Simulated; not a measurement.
# AlNH (doublet): one geometry, many settings at distance Al1–N2 = 2.729 Å

Aim: run AlNH (doublet) at one geometry under a spread of methods and options, and see what each costs and gives.

Program: an electronic-structure code, Gaussian basis. Level of theory: the settings change from run to run. These are calculated values, not measurements.

23 further runs of the same task are left out: 2 for a known fault of the program, 17 that didn't finish, 4 set aside as unsound or not needed.

## 1. The geometry

The geometry derives from a PBE0/def2-TZVP stationary point (not a proven minimum). One bond is set to the value named and the two fragments are kept rigid.

3 atoms, charge 0, spin multiplicity 2.

Atoms are counted from 1 here; the program's logs count them from 0.

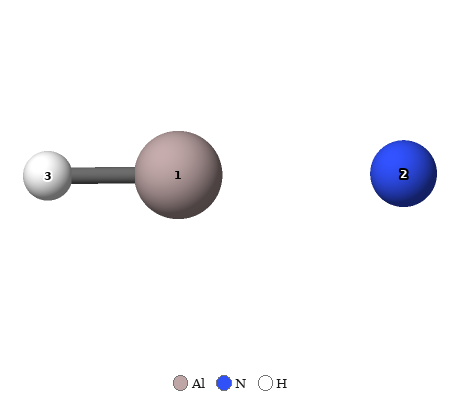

The geometry (aluminium light grey, nitrogen blue, hydrogen white); atoms are numbered from 1 in the order of the file.

## 2. CCSDT(Q) on ROHF/STO-3G

File in.yaml:

```yaml
crystal:
  periodic: [false, false, false]
  atoms:
    - {symbol: Al, position_ang: [0.000000, 0.000000, 0.382968]}
    - {symbol: N, position_ang: [0.000000, 0.000000, -2.346032]}
    - {symbol: H, position_ang: [0.000000, 0.000000, 1.963063]}
basis:
  gaussian: {orbitals: STO-3G}
magnetization: {spin_polarized: false, initial_magnetization: 1}
correlation: {method: ccsdt_q, electrons: valence}
scf: {lower_state_search: off}
output: {forces: true}
```

On the command line:

```console
$ dft run in.yaml --threads 1 --pin off --events-out ev --progress --plain --max-ram 2393MiB
```

Output (excerpt; [...] marks lines left out):

```text
Functional definition: HF
  name "HF"
  cite "Fock, Z. Phys. 61, 126 (1930) doi:10.1007/BF01340294"
  parent pbe
[...]
228 factors; integrals over basis functions are off by at most 2.8e-8 eV
[...]
mean field -7975.10175610 eV, -293.0795838184 hartree, gradient 6.2e-7 eV, S^2 0.750000; 0 other end points of the search recorded, 0 dependent functions left out
6 core orbitals not correlated: weight in the atoms' cores, before any rotation towards them, 1.000 or more for the frozen orbitals, at most 0.000 for the correlated occupied ones
reference -7975.10175610 eV, -293.0795838184 hartree; 5, 4 occupied and 4, 5 virtual orbitals, 228 factors
second order -1.03805692 eV of doubles, -0.00379067 eV of singles
cycle   1  -1.39628608 eV  change   -3.5e-1 eV  update   6.9e-2
[...]
cycle  39  -2.16004797 eV  change   -1.2e-7 eV  update   6.4e-8
perturbative correction -0.00562892 eV, -0.0002068592 hartree
WARN: these amplitudes may be one of several solutions (largest doubles amplitude 0.65, level shift 0.00 eV)
[...]
Total energy: -7977.26743299 eV, -293.1591709765 hartree
Atom 0 at     0.000000     0.000000     0.382968 Å, force     0.000000    -0.000000    -1.386731 eV/Å
Atom 1 at     0.000000     0.000000    -2.346032 Å, force    -0.000000     0.000000     2.272920 eV/Å
Atom 2 at     0.000000     0.000000     1.963063 Å, force    -0.000000     0.000000    -0.886189 eV/Å
Dipole moment:    -0.000000    -0.000000    -0.037064 e Å
Checks for a lower state left out: starts, cluster_reference, orbital_swaps, neighbouring_geometries, increment
```

Run time: 11 s. Hardware: 1 thread of Arm Neoverse V1, shared host.

From the report: correlation -2.1657 eV; T1 0.109; largest double amplitude 0.65. The report flags that the cluster equations may have other roots.

## 3. HF/cc-pVDZ

File in.yaml:

```yaml
crystal:
  periodic: [false, false, false]
  atoms:
    - {symbol: Al, position_ang: [0.000000, 0.000000, 0.382968]}
    - {symbol: N, position_ang: [0.000000, 0.000000, -2.346032]}
    - {symbol: H, position_ang: [0.000000, 0.000000, 1.963063]}
basis:
  gaussian: {orbitals: cc-pVDZ}
magnetization: {spin_polarized: true, initial_magnetization: 1}
hamiltonian: {xc: hf}
scf: {lower_state_search: light}
output: {orbitals: {seedname: orbitals}}
```

Same command.

Output (excerpt; [...] marks lines left out):

```text
Functional definition: HF
  name "HF"
  cite "Fock, Z. Phys. 61, 126 (1930) doi:10.1007/BF01340294"
  parent pbe
[...]
360 factors; integrals over basis functions are off by at most 1.1e-3 eV
[...]
mean field -8076.44426288 eV, -296.8038522502 hartree, gradient 2.3e-6 eV, S^2 2.589479; 6 other end points of the search recorded, 0 dependent functions left out
reference -8076.44426288 eV, -296.8038522502 hartree; 11, 10 occupied and 26, 27 virtual orbitals, 360 factors
Total energy: -8076.44426288 eV, -296.8038522502 hartree
```

Run time: 0.93 s. Hardware: 1 thread of Arm Neoverse V1, shared host.

From the report: ⟨S²⟩ of the determinant 2.589 (pure doublet: 0.75). The determinant is far from a pure spin state, so its energy mixes those of several spin states (harmless only where they are near-degenerate, as at dissociation).

## 4. CCSD/6-31G

File in.yaml:

```yaml
crystal:
  periodic: [false, false, false]
  atoms:
    - {symbol: Al, position_ang: [0.000000, 0.000000, 0.382968]}
    - {symbol: N, position_ang: [0.000000, 0.000000, -2.346032]}
    - {symbol: H, position_ang: [0.000000, 0.000000, 1.963063]}
basis:
  gaussian: {orbitals: 6-31G, point_charges: [{charge: 1.00, position_ang: [2.736, 0.515, -0.188]}]}
magnetization: {spin_polarized: false, initial_magnetization: 1}
hamiltonian: {xc: {name: PBE}}
correlation: {method: ccsd, electrons: valence}
accuracy: high
scf: {omitted_lower_state_checks: [cluster_reference]}
```

Same command.

Output (excerpt; [...] marks lines left out):

```text
Functional definition: PBE
  name "PBE"
  cite "Perdew, Burke & Ernzerhof, Phys. Rev. Lett. 77, 3865 (1996) doi:10.1103/PhysRevLett.77.3865"
  parent pbe
[...]
511 factors; integrals over basis functions are off by at most 2.5e-9 eV
[...]
mean field -8090.26087283 eV, -297.3116033006 hartree, gradient 2.5e-8 eV, S^2 0.750000; 8 other end points of the search recorded, 0 dependent functions left out
6 core orbitals not correlated: weight in the atoms' cores, before any rotation towards them, 1.000 or more for the frozen orbitals, at most 0.000 for the correlated occupied ones
reference -8071.24658814 eV, -296.6128412266 hartree; 5, 4 occupied and 13, 14 virtual orbitals, 511 factors
second order -6.32431059 eV of doubles, -0.80217803 eV of singles
cycle   1  -5.05073227 eV  change    6.2e-1 eV  update   1.5e-1
[...]
cycle  93  -6.57040148 eV  change   4.7e-10 eV  update  3.1e-10
WARN: the results are in doubt because among natural orbitals the method converges to other amplitudes
Total energy: -8077.81698962 eV, -296.8542990275 hartree
In doubt: among natural orbitals the method converges to other amplitudes
Checks for a lower state left out: cluster_reference
```

Run time: 4.3 s. Hardware: 1 thread of Arm Neoverse V1, shared host.

From the report: correlation -6.5704 eV; T1 0.163; largest double amplitude 0.48. The orbitals are Kohn-Sham ones, so correlation energy and T1 don't compare with those on Hartree-Fock orbitals. Mind the lines of doubt at the end of the log.

## 5. NEVPT2(3,5)/6-31G

File in.yaml:

```yaml
crystal:
  periodic: [false, false, false]
  atoms:
    - {symbol: Al, position_ang: [0.000000, 0.000000, 0.382968]}
    - {symbol: N, position_ang: [0.000000, 0.000000, -2.346032]}
    - {symbol: H, position_ang: [0.000000, 0.000000, 1.963063]}
basis:
  gaussian: {orbitals: 6-31G}
magnetization: {spin_polarized: false, initial_magnetization: 1}
correlation: {method: sc_nevpt2, electrons: all, active_space: {window: {electrons: 3, orbitals: 5}, states: [{multiplicity: 2, weights: [1, 0.5]}, {multiplicity: 4, weights: [1]}], root: 1}}
scf: {lower_state_search: off}
```

Same command.

Output (excerpt; [...] marks lines left out):

```text
Functional definition: HF
  name "HF"
  cite "Fock, Z. Phys. 61, 126 (1930) doi:10.1007/BF01340294"
  parent pbe
[...]
498 factors; integrals over basis functions are off by at most 8.5e-8 eV
[...]
mean field -8073.19021599 eV, -296.6842682326 hartree, gradient 7.5e-6 eV, S^2 0.750000; 0 other end points of the search recorded, 0 dependent functions left out
reference -8073.19021599 eV, -296.6842682326 hartree; 11, 10 occupied and 13, 14 virtual orbitals, 498 factors
state -8073.66640301 eV, -296.7017677830 hartree
state -8072.62643613 eV, -296.6635497050 hartree
state -8073.66640301 eV, -296.7017677830 hartree; corrected -8075.92174263 eV, -296.7846499855 hartree
state -8072.62643613 eV, -296.6635497050 hartree; corrected -8074.69076527 eV, -296.7394124018 hartree
state -8071.67929355 eV, -296.6287428573 hartree
state -8071.67929355 eV, -296.6287428573 hartree; corrected -8073.68128673 eV, -296.7023147494 hartree
Total energy: -8074.69076527 eV, -296.7394124018 hartree
Checks for a lower state left out: stability, starts, cluster_reference, orbital_swaps, neighbouring_geometries, increment
```

It took 1.1 s on 1 thread of Arm Neoverse V1, shared host.

From the report: 26 determinants; active occupations (of the averaged states) 1.55, 0.79, 0.43, 0.22, 0.01.

## 6. CASSCF(9,5)/6-31G

File in.yaml:

```yaml
crystal:
  periodic: [false, false, false]
  atoms:
    - {symbol: Al, position_ang: [0.000000, 0.000000, 0.382968]}
    - {symbol: N, position_ang: [0.000000, 0.000000, -2.346032]}
    - {symbol: H, position_ang: [0.000000, 0.000000, 1.963063]}
basis:
  gaussian: {orbitals: 6-31G}
magnetization: {spin_polarized: false, initial_magnetization: 1}
correlation: {active_space: {window: {electrons: 9, orbitals: 5}, states: [{multiplicity: 2, weights: [1, 0.5, 1]}], root: 2}}
accuracy: high
output: {forces: true}
```

The command is unchanged.

Output (excerpt; [...] marks lines left out):

```text
Functional definition: HF
  name "HF"
  cite "Fock, Z. Phys. 61, 126 (1930) doi:10.1007/BF01340294"
  parent pbe
[...]
511 factors; integrals over basis functions are off by at most 2.5e-9 eV
[...]
mean field -8073.19021601 eV, -296.6842682337 hartree, gradient 1.4e-8 eV, S^2 0.750000; 17 other end points of the search recorded, 0 dependent functions left out
reference -8073.19021601 eV, -296.6842682337 hartree; 11, 10 occupied and 13, 14 virtual orbitals, 511 factors
state -8072.71013175 eV, -296.6666254622 hartree
state -8072.68808451 eV, -296.6658152410 hartree
state -8068.36507615 eV, -296.5069476143 hartree
[...]
Total energy: -8068.36507615 eV, -296.5069476143 hartree
Atom 0 at     0.000000     0.000000     0.382968 Å, force    -0.000000    -0.000000    -3.383435 eV/Å
Atom 1 at     0.000000     0.000000    -2.346032 Å, force    -0.000000    -0.000000     2.980158 eV/Å
Atom 2 at     0.000000     0.000000     1.963063 Å, force     0.000000     0.000000     0.403277 eV/Å
Dipole moment:     0.000000    -0.000000     1.687984 e Å
```

Wall time 1.3 s (1 thread of Arm Neoverse V1, shared host).

From the report: 5 determinants; active occupations (of the averaged states) 2.00, 2.00, 1.80, 1.60, 1.60.

## 7. BCCD on UHF/cc-pVDZ

File in.yaml:

```yaml
crystal:
  periodic: [false, false, false]
  atoms:
    - {symbol: Al, position_ang: [0.000000, 0.000000, 0.382968]}
    - {symbol: N, position_ang: [0.000000, 0.000000, -2.346032]}
    - {symbol: H, position_ang: [0.000000, 0.000000, 1.963063]}
basis:
  gaussian: {orbitals: cc-pVDZ}
magnetization: {spin_polarized: true, initial_magnetization: 1}
correlation: {method: bccd, electrons: outside_noble_gas, diis_vectors: 4}
output: {forces: true}
```

Same command.

Output (excerpt; [...] marks lines left out):

```text
Functional definition: HF
  name "HF"
  cite "Fock, Z. Phys. 61, 126 (1930) doi:10.1007/BF01340294"
  parent pbe
[...]
360 factors; integrals over basis functions are off by at most 1.1e-3 eV
[...]
mean field -8076.44426288 eV, -296.8038522502 hartree, gradient 2.3e-6 eV, S^2 2.589479; 30 other end points of the search recorded, 0 dependent functions left out
determinant -8076.44426288 eV, -296.8038522502 hartree, with singles and doubles -8080.44915253 eV, -296.9510292303 hartree
determinant -8075.66935148 eV, -296.7753747818 hartree, with singles and doubles -8080.39145065 eV, -296.9489087253 hartree
determinant -8075.49660372 eV, -296.7690264185 hartree, with singles and doubles -8080.40133121 eV, -296.9492718294 hartree
determinant -8075.45124667 eV, -296.7673595777 hartree, with singles and doubles -8080.32705833 eV, -296.9465423512 hartree
[...]
reference -8075.66935148 eV, -296.7753747818 hartree; 5, 4 occupied and 26, 27 virtual orbitals, 360 factors
second order -3.23967087 eV of doubles, -0.00000000 eV of singles
cycle   1  -4.95021498 eV  change   -1.6e-2 eV  update   2.5e-2
[...]
cycle  12  -4.93347769 eV  change   -2.1e-7 eV  update   9.0e-8
WARN: the results are in doubt because among natural orbitals the method converges to other amplitudes
[...]
WARN: the results are in doubt because the forces break the atoms' symmetry
Total energy: -8080.60282918 eV, -296.9566767429 hartree
Atom 0 at     0.000000     0.000000     0.382968 Å, force    -0.050741    -0.000001    -0.621401 eV/Å
Atom 1 at     0.000000     0.000000    -2.346032 Å, force     0.018606     0.000000    -0.370429 eV/Å
Atom 2 at     0.000000     0.000000     1.963063 Å, force     0.032135     0.000000     0.991830 eV/Å
Dipole moment:     0.010701     0.000000     0.094749 e Å
In doubt: the forces break the atoms' symmetry
In doubt: among natural orbitals the method converges to other amplitudes
```

Wall time 14 s (1 thread of Arm Neoverse V1, shared host).

From the report: ⟨S²⟩ of the determinant 2.077 (pure doublet: 0.75); correlation -4.9335 eV; largest double amplitude 0.28. The determinant is far from a pure spin state, so its energy mixes those of several spin states (harmless only where they are near-degenerate, as at dissociation). The program marks this result as in doubt; its last lines say why.

## 8. NEVPT4(SD)(7,6)/def2-SVP

File in.yaml:

```yaml
crystal:
  periodic: [false, false, false]
  atoms:
    - {symbol: Al, position_ang: [0.000000, 0.000000, 0.382968]}
    - {symbol: N, position_ang: [0.000000, 0.000000, -2.346032]}
    - {symbol: H, position_ang: [0.000000, 0.000000, 1.963063]}
basis:
  gaussian: {orbitals: def2-SVP, fitting: {mean_field: def2-universal-jkfit}}
magnetization: {spin_polarized: false, initial_magnetization: 1}
correlation: {method: fic_nevpt4_sd, electrons: outside_noble_gas, active_space: {window: {electrons: 7, orbitals: 6}}}
```

The command is unchanged.

Output (excerpt; [...] marks lines left out):

```text
Functional definition: HF
  name "HF"
  cite "Fock, Z. Phys. 61, 126 (1930) doi:10.1007/BF01340294"
  parent pbe
[...]
223 factors; integrals over basis functions are off by at most 4.1e-1 eV
[...]
mean field -8070.37937326 eV, -296.5809716677 hartree, gradient 1.4e-6 eV, S^2 0.750000; 17 other end points of the search recorded, 0 dependent functions left out
reference -8070.37937326 eV, -296.5809716677 hartree; 11, 10 occupied and 26, 27 virtual orbitals, 223 factors
state -8072.97144703 eV, -296.6762286216 hartree
state -8072.97144703 eV, -296.6762286216 hartree; corrected -8076.82953787 eV, -296.8180108452 hartree
Total energy: -8076.82953787 eV, -296.8180108452 hartree
```

It took 3.8 s on 1 thread of Arm Neoverse V1, shared host.

From the report: 76 determinants; active occupations 2.00, 1.57, 1.38, 1.00, 0.61, 0.44.

## 9. BCCD(T) on ROHF/STO-3G

File in.yaml:

```yaml
crystal:
  periodic: [false, false, false]
  atoms:
    - {symbol: Al, position_ang: [0.000000, 0.000000, 0.382968]}
    - {symbol: N, position_ang: [0.000000, 0.000000, -2.346032]}
    - {symbol: H, position_ang: [0.000000, 0.000000, 1.963063]}
basis:
  gaussian: {orbitals: STO-3G}
magnetization: {spin_polarized: false, initial_magnetization: 1}
correlation: {method: bccd_t, electrons: outside_noble_gas, diis_vectors: 4}
scf: {lower_state_search: off}
output: {forces: true}
```

The command is unchanged.

Output (excerpt; [...] marks lines left out):

```text
Functional definition: HF
  name "HF"
  cite "Fock, Z. Phys. 61, 126 (1930) doi:10.1007/BF01340294"
  parent pbe
[...]
166 factors; integrals over basis functions are off by at most 3.8e-5 eV
[...]
mean field -7975.10174046 eV, -293.0795832440 hartree, gradient 5.2e-7 eV, S^2 0.750000; 0 other end points of the search recorded, 0 dependent functions left out
6 core orbitals not correlated: weight in the atoms' cores, before any rotation towards them, 1.000 or more for the frozen orbitals, at most 0.000 for the correlated occupied ones
reference -7975.10174046 eV, -293.0795832440 hartree; 5, 4 occupied and 4, 5 virtual orbitals, 166 factors
second order -1.03805682 eV of doubles, -0.00379065 eV of singles
cycle   1  -1.40134847 eV  change   -3.6e-1 eV  update   6.9e-2
[...]
cycle   8  -1.86819343 eV  change    4.3e-7 eV  update   3.4e-7
perturbative correction -0.08918136 eV, -0.0032773545 hartree
[...]
Total energy: -7977.05911526 eV, -293.1515154409 hartree
Atom 0 at     0.000000     0.000000     0.382968 Å, force     0.000000     0.000000    -1.292917 eV/Å
Atom 1 at     0.000000     0.000000    -2.346032 Å, force     0.000000    -0.000000     1.860912 eV/Å
Atom 2 at     0.000000     0.000000     1.963063 Å, force    -0.000000    -0.000000    -0.567995 eV/Å
Dipole moment:    -0.000000     0.000000     0.084120 e Å
Checks for a lower state left out: starts, cluster_reference, orbital_swaps, neighbouring_geometries, increment
```

Run time: 0.63 s. Hardware: 1 thread of Arm Neoverse V1, shared host.

From the report: correlation -1.9574 eV; largest double amplitude 0.36.

## 10. CCSDT(Q)/B on UHF/6-31G

File in.yaml:

```yaml
crystal:
  periodic: [false, false, false]
  atoms:
    - {symbol: Al, position_ang: [0.000000, 0.000000, 0.382968]}
    - {symbol: N, position_ang: [0.000000, 0.000000, -2.346032]}
    - {symbol: H, position_ang: [0.000000, 0.000000, 1.963063]}
basis:
  gaussian: {orbitals: 6-31G}
magnetization: {spin_polarized: true, initial_magnetization: 1}
correlation: {method: ccsdt_q_b, electrons: valence}
accuracy: high
```

The command is unchanged.

Output (excerpt; [...] marks lines left out):

```text
Functional definition: HF
  name "HF"
  cite "Fock, Z. Phys. 61, 126 (1930) doi:10.1007/BF01340294"
  parent pbe
[...]
511 factors; integrals over basis functions are off by at most 2.5e-9 eV
[...]
mean field -8075.52684586 eV, -296.7701377966 hartree, gradient 7.1e-8 eV, S^2 2.581529; 21 other end points of the search recorded, 0 dependent functions left out
determinant -8075.52684586 eV, -296.7701377966 hartree, with singles and doubles -8077.51057981 eV, -296.8430386748 hartree
determinant -8074.36561069 eV, -296.7274631914 hartree, with singles and doubles -8077.32250001 eV, -296.8361268695 hartree
determinant -8074.23438319 eV, -296.7226406697 hartree, with singles and doubles -8077.28889937 eV, -296.8348920687 hartree
determinant -8074.15117226 eV, -296.7195827244 hartree, with singles and doubles -8077.24556598 eV, -296.8332995961 hartree
[...]
determinant -8072.29934434 eV, -296.6515293035 hartree, with singles and doubles -8075.54658265 eV, -296.7708631105 hartree
determinant -8072.21814347 eV, -296.6485452267 hartree, with singles and doubles -8077.63593080 eV, -296.8476452387 hartree
determinant -8072.16164473 eV, -296.6464689363 hartree, with no singles and doubles
determinant -8072.08861672 eV, -296.6437852062 hartree, with no singles and doubles
6 core orbitals not correlated: weight in the atoms' cores, before any rotation towards them, 1.000 or more for the frozen orbitals, at most 0.000 for the correlated occupied ones
reference -8075.52684586 eV, -296.7701377966 hartree; 5, 4 occupied and 13, 14 virtual orbitals, 511 factors
second order -1.34290984 eV of doubles, -0.00000000 eV of singles
cycle   1  -1.66311815 eV  change   -3.2e-1 eV  update   6.3e-2
[...]
cycle  67  -2.24499333 eV  change  -4.6e-10 eV  update  7.3e-10
perturbative correction -0.01648498 eV, -0.0006058117 hartree
Total energy: -8077.78832417 eV, -296.8532455916 hartree
```

Wall time 16 s (1 thread of Arm Neoverse V1, shared host).

From the report: ⟨S²⟩ of the determinant 2.582 (pure doublet: 0.75); correlation -2.2615 eV; T1 0.089; largest double amplitude 0.27. The determinant is far from a pure spin state, so its energy mixes those of several spin states (harmless only where they are near-degenerate, as at dissociation).

## 11. All runs side by side

Where basis and cores are those of an earlier FCI/6-31G run (-8077.8172 eV), and the state is the same kind, the miss against it is given. † marks a result that the program doubts.

| level | correlated | functions | energy (eV) | from FCI (meV) | time |
| --- | --- | --- | --- | --- | --- |
| CCSDT(Q) on ROHF/STO-3G † | valence | 15 | -7977.2674 |  | 11 s |
| HF/cc-pVDZ |  | 37 | -8076.4443 |  | 0.93 s |
| CCSD/6-31G (beside a point charge, on PBE orbitals) † | valence | 24 | -8077.8170 |  | 4.3 s |
| NEVPT2(3,5)/6-31G (excited root 1 of an average) | all | 24 | -8074.6908 |  | 1.1 s |
| CASSCF(9,5)/6-31G (excited root 2 of an average) |  | 24 | -8068.3651 |  | 1.3 s |
| BCCD on UHF/cc-pVDZ † | outside noble gas | 37 | -8080.6028 |  | 14 s |
| NEVPT4(SD)(7,6)/def2-SVP | outside noble gas | 37 | -8076.8295 |  | 3.8 s |
| BCCD(T) on ROHF/STO-3G | outside noble gas | 15 | -7977.0591 |  | 0.63 s |
| CCSDT(Q)/B on UHF/6-31G | valence | 24 | -8077.7883 | 28.9 | 16 s |

## 12. Outcome

| quantity | value |
| --- | --- |
| runs | 9 |
| quickest | BCCD(T) on ROHF/STO-3G, 0.63 s |
| slowest | CCSDT(Q)/B on UHF/6-31G, 16 s |

Total energies in different bases, with other cores or another treatment of relativity can't be set against each other. CCSDT(Q)/B on UHF/6-31G took 25 times as long as BCCD(T) on ROHF/STO-3G; the jobs differ in more than the method.
